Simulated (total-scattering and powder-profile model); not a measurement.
# Pair distribution function of Li₂S

Li₂S, cubic, space group Fm3̄m (No. 225); a = 5.689 Å. G(r) = 4πr(ρ(r) − ρ₀) was simulated for X-rays from the atoms' positions and thermal motion, cut at Q = 30 Å⁻¹ as a measurement would be.

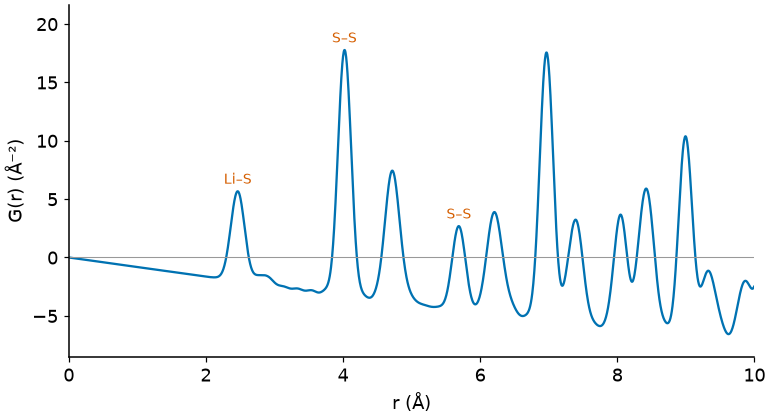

The first peak, at 2.46 Å, comes from Li–S pairs: in the structure Li has four S neighbours at 2.46 Å. Next come Li–Li pairs at 2.84 Å. With X-rays a pair counts by the product of its electrons: S–S weighs 28 times as much as Li–Li. Below the first distance there are no pairs, so G(r) falls along −4πρ₀r, here with ρ₀ = 0.065 atoms/Å³.
